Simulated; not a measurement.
# Zone-centre vibrations of AlN

AlN in the cubic space group Fm3̄m, with a = 4.004 Å. Zone-centre modes computed with LDA by linear response (a plane-wave cutoff of 980 eV and 8 × 8 × 8 k-points), at the computed lattice constants. Each line is drawn with a width of 6 cm⁻¹, chosen for the plot; the lines are those of transverse modes, and the longitudinal ones of polar modes lie higher.

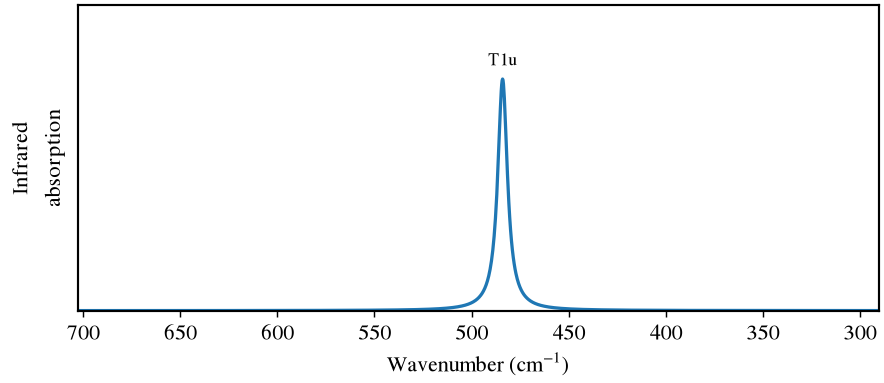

With two atoms in the primitive cell there are 3 optical modes. The two transverse ones lie at 484.0 cm⁻¹; the longitudinal one is lifted by its electric field. The vibrations raise the dielectric constant from 4.95 (electrons alone) to 17.12. By the Lyddane–Sachs–Teller relation the longitudinal partner of the single infrared mode then lies at 900 cm⁻¹.

This is not the usual form of AlN, which has the space group P6₃mc.

The run (DFPT phonons, LDA, AlN, 2 atoms, k-mesh 8×8×8, cutoff 979.6 eV) took 16 s on 2 threads of Arm Neoverse N1, shared host.
